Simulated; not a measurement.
**Monolayer In2Te5: surface electronic structure**

Aim: the bands that angle-resolved photoemission would see on monolayer In2Te5, and the vacuum level. Spin–orbit coupling is left out of the bands unless a step names it.

Main program and level: unnamed code; DFT, LDA, plane-wave PAW, default files, scalar-relativistic.

### Step 1. Set-up

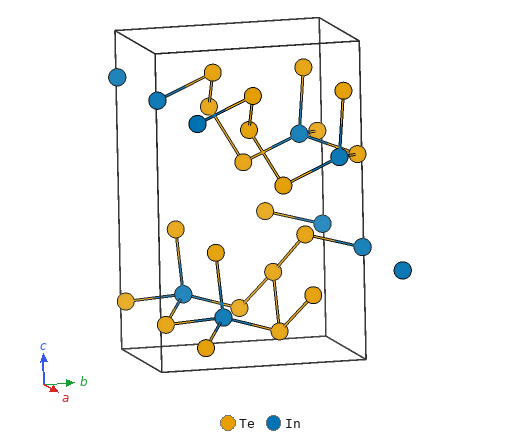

The starting structure, seen from a free direction (tellurium orange, indium blue). 2×1×1 cells are drawn. Bonds to atoms that aren't drawn are left out. Some periodic images of atoms are drawn too.

### Step 2. The crystal that the slab is cut from

The crystal itself, as given and without relaxation, is the reference for what the surface changes.

input.yaml reads:

```yaml
crystal:
  lattice:
    - [4.3480003671, 0.0, 0.0]
    - [2.1709282202, 8.4971283626, 0.0]
    - [0.1355177722, 0.0088746855, 14.0213090231]
  atoms:
    - { symbol: Te, position: [0.60159631, 0.800794, 0.89582494] }
    - { symbol: Te, position: [0.76757297, 0.46512995, 0.62388034] }
    - { symbol: Te, position: [0.83403745, 0.31230798, 0.91616671] }
    - { symbol: Te, position: [0.99472562, 0.02577094, 0.14789751] }
    - { symbol: Te, position: [0.0204016, 0.97524807, 0.64726791] }
    - { symbol: Te, position: [0.23209411, 0.535043, 0.12403473] }
    - { symbol: Te, position: [0.14679735, 0.68691648, 0.41587213] }
    - { symbol: Te, position: [0.70937547, 0.61113079, 0.26939768] }
    - { symbol: Te, position: [0.40147782, 0.19870127, 0.39684971] }
    - { symbol: Te, position: [0.32594442, 0.38841559, 0.76926068] }
    - { symbol: In, position: [0.00587886, 0.99371954, 0.35337281] }
    - { symbol: In, position: [0.39244012, 0.23080705, 0.19145655] }
    - { symbol: In, position: [0.00107358, 0.00617669, 0.85289376] }
    - { symbol: In, position: [0.6223853, 0.76983865, 0.69042353] }
kpoints:
  mp_grid: { grid: [6, 4, 2] }
scf:
  occupations: { method: fermi_dirac, width: 0.02 }
  n_extra_bands: 26
hamiltonian:
  xc: lda
  pseudopotentials: { kind: paw }
output:
  forces: true
  stress: true
  efg: { contact_densities: true }
  dos:
    projected: true
    de: 0.05
    e_range: [-30, 12]
    nscf_kmesh: { grid: [10, 6, 4] }
```

Launch:

```
$ dft run input.yaml --threads 4 --pin off --max-ram 12288MiB --backend cpu --events-out ev --progress --plain --runs-dir out
```

Numbers of over 12 decimals in the logs are rounded to 6 here.

Log:

```text
scf.n_extra_bands = 26 over 106 filled bands (N_el = 212.0): the run solves 132 bands
In, Te: output.efg is read without spin–orbit coupling, which moves field gradients at and beside such atoms by some per cent and up to a factor of two; PAW files take it under magnetization.noncollinear and magnetization.spin_orbit
Engine: dft, aarch64-unknown-linux-gnu
Pseudopotentials: kind: paw
Pseudopotential: Te, paw, valence charge 16, recommended cutoff 420 eV (normal), Te.paw
Pseudopotential: In, paw, valence charge 13, recommended cutoff 420 eV (normal), In.paw
Functional definition: SPW92
  exchange = slater_x
  correlation = pw_c
Crystal: 14 atoms, lattice volume = 518.025 Å³
Basis set: ecut = 420 eV, 10141 PW (Γ)
Bands: 132, of which v1, the nominal top of the filled ones, is band 106 counted from 1 (105 counted from 0)
Symmetry: 1 space group operations
Space group: P1 (ITA 1), of the structure as read, at distance tolerance 8.0e-5 Å
k-points: 28 of 48 (time reversal used)
Non-local potential: Te, projectors of the file, l = 0: 2, l = 1: 2, l = 2: 2, l = 3: 2
Non-local potential: In, projectors of the file, l = 0: 2, l = 1: 2, l = 2: 2, l = 3: 2
PAW form: soft (Blöchl's): semilocal exchange-correlation on the pseudo side does not see the compensation charge
PAW frozen core: Te, regenerated for the run's functional, and the local potential with it (the file was generated under x = pbe(κ = 0.804, μ = 0.219515), c = pbe(β = 0.066725))
PAW frozen core: In, regenerated for the run's functional, and the local potential with it (the file was generated under x = pbe(κ = 0.804, μ = 0.219515), c = pbe(β = 0.066725))
PAW one-centre angular grid: Te, 590 points (default); XC on 64 Gauss nodes
PAW one-centre angular grid: In, 590 points (default); XC on 64 Gauss nodes
Initial density: superposition of atomic densities (neutral atoms: chi_scale 0, normalization atom), corrected by the library's trained network
Initial wavefunctions: pseudopotential atomic-orbital guess
Functional: x = slater, c = lda
SCF iter   1: F=—  HF=-90102.799602 eV  |F-HF|=—  |Δ(HF+E_count)|=         —  Δρ=5.31e-3  dr2=1.19e-1  ethr=1.77e-3  ⟨swp⟩=6.0  Hψ=14395  notcnv=0  defer=186
preconditioner: auto → Resta (q_TF=auto, 2.351 Å⁻¹)  ε∞=3.0  [insulator: Δε(μ)=0.800 eV  Ē_g=12.091 eV  σ=0.020 eV  W_gap=1.00  n_scr=120 (ndim 8)  ℏωp=17.3 eV  f_vac=0.082  D(μ)=0.00/eV (n_scr^D=0)  ε∞_Penn≈3.0]
SCF iter   2: F=—  HF=-90102.758195 eV  |F-HF|=—  |Δ(HF+E_count)|=   4.14e-2  Δρ=2.35e-3  dr2=1.60e-2  ethr=5.62e-5  ⟨swp⟩=3.0  Hψ=6155  notcnv=0  defer=515
SCF iter   3: F=—  HF=-90102.754874 eV  |F-HF|=—  |Δ(HF+E_count)|=   3.32e-3  Δρ=5.35e-4  dr2=1.53e-3  ethr=7.54e-6  ⟨swp⟩=3.0  Hψ=6315  notcnv=0  defer=515
[...]
atom  12  In    -0.00734137    -0.06153526     0.06109898
  atom  13  In    -0.00365162    -0.07092073    -0.05432128
  atom  14  In     0.00719817     0.06268108     0.06717275
  max |Σ_I F_I| component: 1.13e-5 eV/Å
--- Stress (GPa, compression-positive) ---
       -2.268588      -0.001720       0.008781
       -0.001720      -2.160756       0.002015
        0.008781       0.002015      -2.384000
  P = ⅓ Tr σ = -2.2711 GPa (-22.711 kbar)
--- PAW observables at the nuclei: V_zz in 10²¹ V/m², potentials from the cell's mean, atoms counted from 1 ---
  atom   1  Te V_zz =    -7.784387   η = 0.7277   by run symmetry: allowed
            electrostatic potential = -8645.635912 V   contact ρ = 1462970.187116 e/Å³
  atom   2  Te V_zz =   -18.314687   η = 0.5729   by run symmetry: allowed
            electrostatic potential = -8645.572066 V   contact ρ = 1462982.175312 e/Å³
  atom   3  Te V_zz =   -18.548349   η = 0.6584   by run symmetry: allowed
            electrostatic potential = -8645.616676 V   contact ρ = 1462981.958600 e/Å³
  atom   4  Te V_zz =    -7.956475   η = 0.6398   by run symmetry: allowed
            electrostatic potential = -8645.628548 V   contact ρ = 1462969.011269 e/Å³
  atom   5  Te V_zz =    -8.067326   η = 0.6261   by run symmetry: allowed
            electrostatic potential = -8645.626590 V   contact ρ = 1462969.049392 e/Å³
  atom   6  Te V_zz =   -16.123615   η = 0.7044   by run symmetry: allowed
            electrostatic potential = -8645.575000 V   contact ρ = 1462982.128528 e/Å³
  atom   7  Te V_zz =   -16.422085   η = 0.8422   by run symmetry: allowed
            electrostatic potential = -8645.614083 V   contact ρ = 1462981.937101 e/Å³
  atom   8  Te V_zz =   -96.866470   η = 0.0067   by run symmetry: allowed
            electrostatic potential = -8645.292979 V   contact ρ = 1463031.795209 e/Å³
  atom   9  Te V_zz =    -7.726496   η = 0.7204   by run symmetry: allowed
            electrostatic potential = -8645.630447 V   contact ρ = 1462970.291142 e/Å³
  atom  10  Te V_zz =   -96.715717   η = 0.0111   by run symmetry: allowed
            electrostatic potential = -8645.292856 V   contact ρ = 1463031.321476 e/Å³
  atom  11  In V_zz =    -7.826211   η = 0.4256   by run symmetry: allowed
            electrostatic potential = -7935.214742 V   contact ρ = 1128479.877947 e/Å³
  atom  12  In V_zz =    -7.652464   η = 0.3698   by run symmetry: allowed
            electrostatic potential = -7935.193636 V   contact ρ = 1128478.972329 e/Å³
  atom  13  In V_zz =    -7.892550   η = 0.4456   by run symmetry: allowed
            electrostatic potential = -7935.216604 V   contact ρ = 1128479.877593 e/Å³
  atom  14  In V_zz =    -7.661629   η = 0.3719   by run symmetry: allowed
            electrostatic potential = -7935.193226 V   contact ρ = 1128479.061752 e/Å³
--- Band table (eV; the first three rows and the last of 28) ---
  k-point 0: bands = [... 102 lower, 5.6532, 5.7544, 5.8623, 6.0171, 7.1113, 7.2177, 7.4794, 7.6306, ... 22 higher]
  k-point 1: bands = [... 102 lower, 5.6975, 5.7154, 5.9457, 5.9529, 7.1442, 7.1509, 7.6023, 7.6036, ... 22 higher]
  k-point 2: bands = [... 102 lower, 5.7406, 5.8843, 6.0535, 6.0913, 7.1896, 7.4859, 7.4942, 7.8577, ... 22 higher]
  k-point 27: bands = [... 102 lower, 5.2566, 5.2730, 5.7841, 5.8172, 7.6471, 7.6690, 7.9571, 7.9880, ... 22 higher]
[key lines of the parts left out:]
SCF converged after 9 iterations
Free energy (F): -90102.754775 eV
Fermi energy:    6.709153 eV
```

Elapsed: 7.8 min, on 4 threads of Arm Neoverse V1, shared host; peak memory 4.6 GiB.

The run was cut off at the time limit after its SCF cycle had converged; no result of it is taken.

### Step 3. Relaxing the atoms

System of this step: In2Te5. The cell holds 7 atoms: 5 Te and 2 In. Cell: a = 4.348 Å, b = 8.770 Å, c = 19.092 Å, α = 90.0°, β = 90.0°, γ = 75.7°. It derives from In2Te5. How the cell was made: sheets cut from a layered crystal; 1 sheet. Regions: L1, 2 atoms (2 Te); L2, 1 atom (1 In); L3, 1 atom (1 Te); in, 1 atom (1 In); rest, 2 atoms (2 Te). Vacuum lies along c.

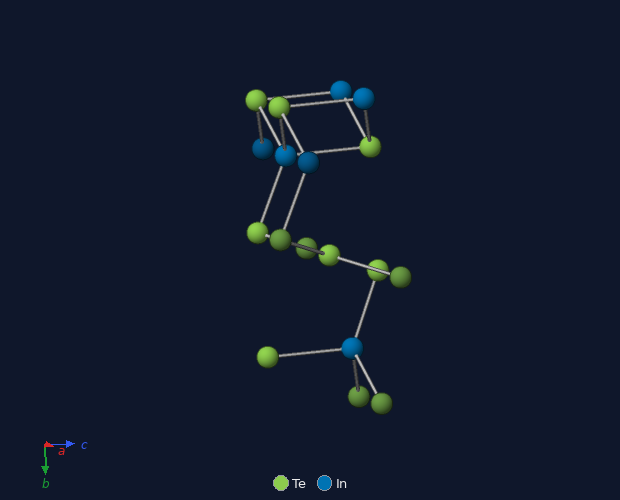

The cell of this step (tellurium green, indium blue). Some periodic images of atoms are drawn too.

Levels and vacuum steps follow bond lengths, so the atoms are relaxed first. A dispersion term is on. Its parameters are those fitted for PBE, a rough choice beside LDA, which binds strongly by itself.

input.yaml reads:

```yaml
crystal:
  lattice:
    - [4.348000367, 0.0, 0.0]
    - [2.17092822, 8.497128363, 0.0]
    - [0.0, 0.0, 19.0919423699]
  atoms:
    - { symbol: Te, position: [0.159542317, 0.687350831, 0.607164119] }
    - { symbol: Te, position: [0.413639819, 0.199115753, 0.593193868] }
    - { symbol: In, position: [0.01670845, 0.994088614, 0.561264008] }
    - { symbol: Te, position: [0.717631528, 0.611412158, 0.499591852] }
    - { symbol: In, position: [0.398307566, 0.231007014, 0.442351124] }
    - { symbol: Te, position: [0.99925814, 0.025925409, 0.41036094] }
    - { symbol: Te, position: [0.235895323, 0.535172546, 0.392835881] }
kpoints:
  mp_grid: { grid: [6, 4, 1] }
scf:
  occupations: { method: fermi_dirac, width: 0.02 }
  n_extra_bands: 8
hamiltonian:
  xc: lda
  pseudopotentials: { kind: paw }
  dispersion: d3bj
output:
  forces: true
  write_potential: true
  volumetric_format: []
relax:
  f_tol: 0.03
  max_steps: 45
```

Log:

```text
Warning: the engine holds no damping parameters fitted to this dispersion correction and functional, so the run takes those fitted to pbe (hamiltonian.dispersion, under Limitations)
[...]
Crystal: 7 atoms, lattice volume = 705.362 Å³
Basis set: ecut = 420 eV, 13773 PW (Γ)
Bands: 61, of which v1, the nominal top of the filled ones, is band 53 counted from 1 (52 counted from 0)
Symmetry: 1 space group operations
[...]
k-points: 14 of 24 (time reversal used)
[...]
SCF iter   1: F=—  HF=-45052.639042 eV  |F-HF|=—  |Δ(HF+E_count)|=         —  Δρ=3.27e-3  dr2=5.98e-2  ethr=1.77e-3  ⟨swp⟩=11.0  Hψ=3860  notcnv=0
[...]
SCF iter   6: F=-45052.623182 eV  HF=-45052.623185 eV  |F-HF|=3.07e-6  |Δ(HF+E_count)|=   7.98e-6  Δρ=3.59e-5  dr2=1.49e-5  ethr=2.12e-8  ⟨swp⟩=10.8  Hψ=7012  notcnv=0
SCF 1 converged in 6 iterations: F = -45052.623182 eV  dr2 = 1.49e-5
[...]
relax step   1: F+E_penalty+E_count = -45052.62318210 eV  Δ(F+E_penalty+E_count) = +0.000e0 eV  max|allowed force component| = 4.851e-1 eV/Å  Δτ_max = 0.0000 Å  (6 SCF iters, dr2 threshold 2.25e-5 eV, accepted)
[...]
iter 1 solved again at ethr=3.98e-5 eV; its pass at ethr=3.10e-3 eV (dr2=4.22e-2 eV) is discarded
[...]
SCF iter   6: F=-45052.616951 eV  HF=-45052.616953 eV  |F-HF|=1.86e-6  |Δ(HF+E_count)|=   9.38e-8  Δρ=2.79e-5  dr2=7.43e-6  ethr=1.39e-8  ⟨swp⟩=11.4  Hψ=7738  notcnv=0
SCF 2 converged in 6 iterations: F = -45052.616951 eV  dr2 = 7.43e-6
[...]
relax step   2: F+E_penalty+E_count = -45052.61695076 eV  Δ(F+E_penalty+E_count) = +6.231e-3 eV  max|allowed force component| = 5.890e-1 eV/Å  Δτ_max = 0.1938 Å  (6 SCF iters, dr2 threshold 1.47e-5 eV, rejected (line search))
SCF iter   1: F=—  HF=-45052.702036 eV  |F-HF|=—  |Δ(HF+E_count)|=         —  Δρ=1.55e-3  dr2=1.46e-2  ethr=1.27e-4  ⟨swp⟩=5.6  Hψ=2138  notcnv=0  defer=45
[...]
SCF iter   8: F=-45052.697302 eV  HF=-45052.697302 eV  |F-HF|=5.52e-9  |Δ(HF+E_count)|=   4.36e-9  Δρ=1.81e-6  dr2=3.19e-8  ethr=9.43e-11  ⟨swp⟩=10.2  Hψ=5932  notcnv=0
SCF 3 converged in 8 iterations: F = -45052.697302 eV  dr2 = 3.19e-8
relax step   3: F+E_penalty+E_count = -45052.69730195 eV  Δ(F+E_penalty+E_count) = -7.412e-2 eV  max|allowed force component| = 8.065e-2 eV/Å  Δτ_max = 0.0940 Å  (8 SCF iters, accepted)
SCF iter   1: F=—  HF=-45052.703314 eV  |F-HF|=—  |Δ(HF+E_count)|=         —  Δρ=8.48e-4  dr2=4.88e-3  ethr=2.19e-5  ⟨swp⟩=4.7  Hψ=2216  notcnv=0  defer=45
[...]
SCF iter   7: F=-45052.701597 eV  HF=-45052.701597 eV  |F-HF|=2.44e-9  |Δ(HF+E_count)|=   1.68e-9  Δρ=1.36e-6  dr2=1.40e-8  ethr=9.43e-11  ⟨swp⟩=10.0  Hψ=5693  notcnv=0
SCF 4 converged in 7 iterations: F = -45052.701597 eV  dr2 = 1.40e-8
relax step   4: F+E_penalty+E_count = -45052.70159723 eV  Δ(F+E_penalty+E_count) = -4.295e-3 eV  max|allowed force component| = 8.295e-3 eV/Å  Δτ_max = 0.0413 Å  (7 SCF iters, accepted)
NSCF: frozen V_eff on 14 k-points
the band table was solved once a step of the walk had ended and its energy, with any forces and stress, was formed, with the checks that follow a solve (4510 applications of the Hamiltonian). They found nothing against the state; the energy, forces and stress were not computed again (output.eigenvalues in the input reference)
WARN: The output density's exchange-correlation potential varies sharply where the density is thin. Do not read a vacuum level from v_tot or v_xc, or from such a field of the output density. On a cell that repeats whose density bears no net charge and no dipole along the vacuum's axis use v_es (v_loc + v_h of the components); under efield.dipole_correction with no amplitude use v_es + v_field, which holds any externa [...]
SCF converged after 7 iterations
Free energy (F): -45052.701597 eV
[...]
Internal energy: -45052.701597 eV  (E = F + TS)
E sigma→0 (E₀):  -45052.701597 eV
Fermi energy:    -0.406623 eV
[...]
--- Forces (eV/Å), atoms counted from 1 ---
  atom   1  Te     0.00189374     0.00034827    -0.00636406
  atom   2  Te    -0.00057345    -0.00680394    -0.00194659
  atom   3  In    -0.00009678     0.00817277     0.00511025
  atom   4  Te    -0.00383929     0.00172857     0.00460894
  atom   5  In    -0.00006573    -0.00829498    -0.00179843
  atom   6  Te    -0.00118648     0.00542949    -0.00153672
  atom   7  Te     0.00386888    -0.00057938     0.00192002
  max |Σ_I F_I| component: 6.58e-6 eV/Å
--- Band table (eV; the first three rows and the last of 14) ---
  k-point 0: bands = [... 49 lower, -1.8377, -1.7138, -1.5872, -1.3286, 0.1673, 0.3668, 0.3716, 1.1277, ... 4 higher]
  k-point 1: bands = [... 49 lower, -1.9308, -1.8476, -1.5164, -1.2107, 0.2001, 0.3241, 0.8796, 1.1221, ... 4 higher]
  k-point 2: bands = [... 49 lower, -2.0075, -1.8361, -1.4693, -0.9737, 0.2518, 0.2676, 1.1184, 1.2768, ... 4 higher]
  k-point 13: bands = [... 49 lower, -2.5939, -2.0656, -1.8167, -1.6932, 0.5543, 1.0391, 1.3751, 1.8959, ... 4 higher]
--- Relaxed structure (4 steps of the walk, 3 accepted, 0 SCFs on fresh bases) ---
  F+E_penalty+E_count = -45052.70159723 eV   max|allowed force component| = 8.295e-3 eV/Å
  atoms:
    - { symbol: Te, position: [0.165083, 0.692565, 0.603118] }
    - { symbol: Te, position: [0.412568, 0.199180, 0.590109] }
    - { symbol: In, position: [0.013433, 0.997217, 0.559237] }
    - { symbol: Te, position: [0.706224, 0.611981, 0.500926] }
    - { symbol: In, position: [0.398708, 0.226812, 0.442707] }
    - { symbol: Te, position: [0.999502, 0.024884, 0.411858] }
    - { symbol: Te, position: [0.245465, 0.531433, 0.398805] }
```

It took 53 s on 4 threads; peak memory 1.3 GiB.

The steps of the relaxation:

```csv
step,energy less that of the first step (eV),largest force component (eV/Å)
1,0.0000,0.4851
2,0.0062,0.5890
3,-0.0741,0.0806
4,-0.0784,0.0083
```

Relaxation step 2 was tried and not accepted.

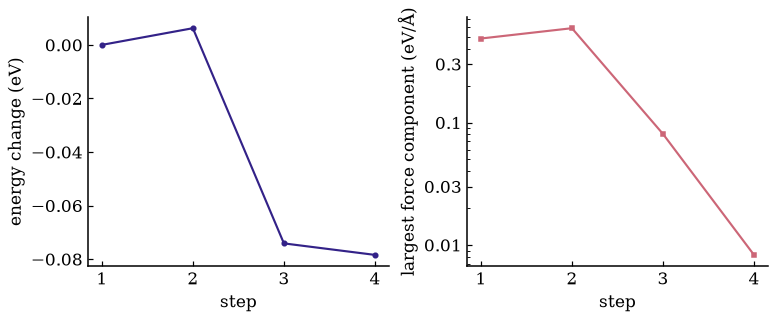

Energy and largest force along the relaxation.

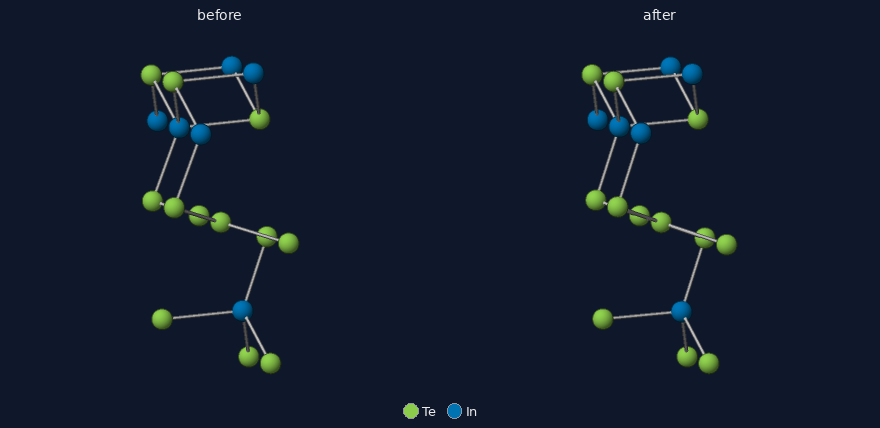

Before and after, at one scale.

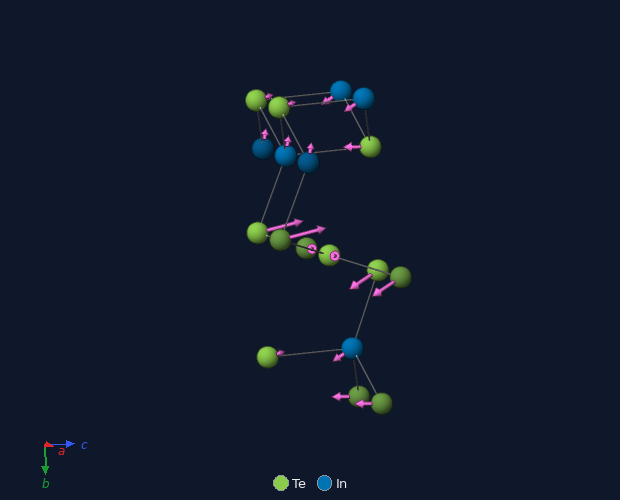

Displacements in the relaxation, exaggerated; the longest in the cell stands for 0.12 Å. Some periodic images of atoms are drawn too.

The atoms that moved most (Å):

```csv
atom,dx,dy,dz,length
Te7,0.033,-0.032,0.114,0.123
Te1,0.035,0.044,-0.077,0.096
Te2,-0.005,0.001,-0.059,0.059
Te4,-0.048,0.005,0.025,0.055
In3,-0.007,0.027,-0.039,0.048
In5,-0.007,-0.036,0.007,0.037
Te6,-0.001,-0.009,0.029,0.030
```

Numbers from this step:

| Property | Result |
| --- | --- |
| free energy | -45052.7016 eV |
| Fermi energy | -0.4066 eV |
| symmetry operations | 1 |
| gap on the k-mesh | 1.141 eV |
| ionisation potential, upper face | 5.198 eV |
| upper vacuum level less the lowest empty level (Kohn–Sham affinity) | 4.057 eV |
| ionisation potential, lower face | 5.198 eV |

The relaxation ends 11 meV an atom lower, with a largest force component of 0.0083 eV/Å.

(Part 1 of 3 ends here.)

[Logs are printed without paths, hosts, clocks, repeated set-up lines and the standing remarks that a program may print on its own settings, such as how far it seeks lower states.]

[Hosts, paths, dates, database ids (printed as entryN), source tags and the programs' standing remarks are cut or masked in the printed files.]

[Maps of the electrostatic potential energy from the program leave out the sawtooth potential of an applied field or a dipole correction, so their vacuum need not be flat; work functions include it.]
